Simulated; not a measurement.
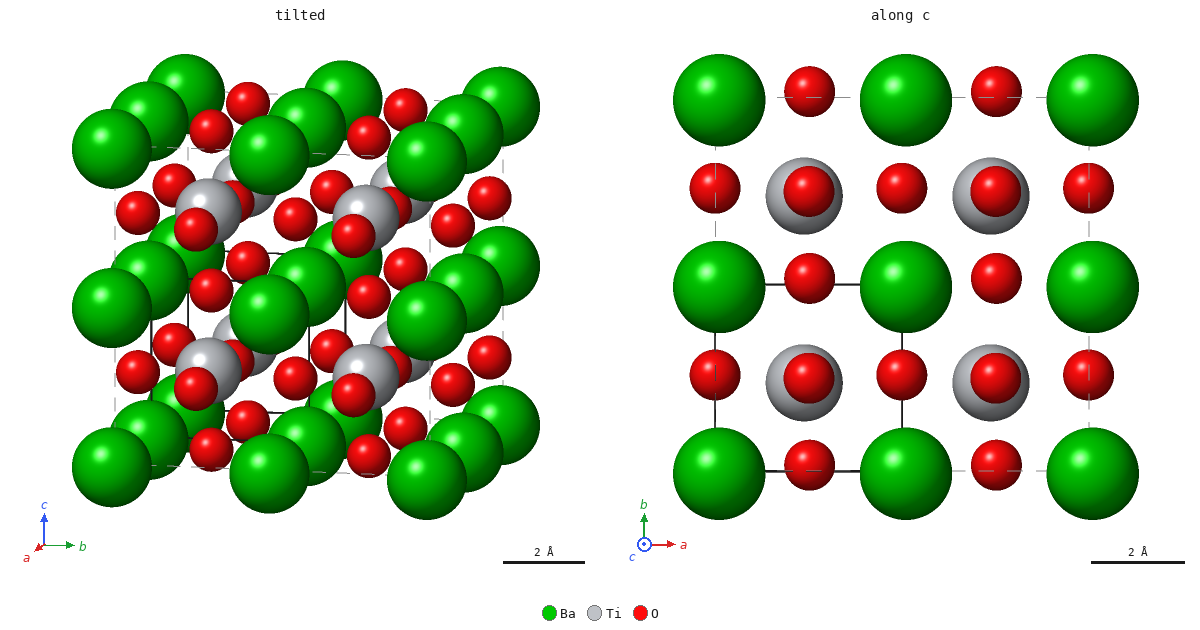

View slightly off an axis and along the c axis, drawn as a spheres-only model. A block of 2×2×2 cells is shown, with one simulation cell in solid outline.

Input for the calculation:
```yaml
crystal:
  lattice:
    - [4.0192318615, 0.0, 0.0]
    - [0.0, 4.0192318615, 0.0]
    - [0.0, 0.0, 4.0192813204]
  atoms:
    - { symbol: Ba, position: [0.0204585441, -0.0146237012, -0.0182852002] }
    - { symbol: Ti, position: [0.4755611659, 0.4722222033, 0.5122474204] }
    - { symbol: O, position: [0.5011794263, 0.4968522935, 0.0229863796] }
    - { symbol: O, position: [0.5046622943, 0.0313607546, 0.4919559441] }
    - { symbol: O, position: [-0.0018614306, 0.5141884498, 0.4910954562] }
basis:
  ecutwfc: 420
kpoints:
  mp_grid: { grid: [8, 8, 8] }
hamiltonian:
  xc: pbe
scf:
  occupations: { method: gaussian, width: 0.05 }
output:
  forces: true
  stress: true
  eigenvalues: true
```
Run as:
```sh
dft run input.yaml --threads 2 --pin off --max-ram 5120MiB --backend cpu --events-out ev --progress --plain --runs-dir out
```

Computational set-up: DFT PBE, scalar-relativistic, plane waves, PAW, a kinetic-energy cutoff of 420 eV, 8×8×8 k-points, Gaussian smearing of 0.05 eV, no spin polarisation.

**What does the calculation say: metal or gapped?**

A semiconductor at this level, with a gap of 2.11 eV on the k-mesh (the true edges may lie between mesh points, so the gap can be somewhat smaller).

**How far is the cell from zero pressure?**

The computed pressure is 4.5 GPa (compressed: it would expand). The stress isn't hydrostatic: its largest component is 9.4 GPa.

The structure comes from a structure as deposited in the Crystallography Open Database. The cell was then strained or its atoms displaced on purpose. It was run through an electronic-structure code as a DFT input.

At this level of theory the run's own cell isn't at rest (compressed, at 4 GPa and forces up to 1.2 eV/Å), so its distances can differ from those at equilibrium, the more so the softer the solid.

Cost: the PBE single point behind this (5 atoms in its input) took 19 s on 2 threads of Intel Xeon Platinum 8259CL (Skylake/Cascade Lake), with a peak memory of 0.72 GiB. The host was shared, so the time is rough. The program was a development build.
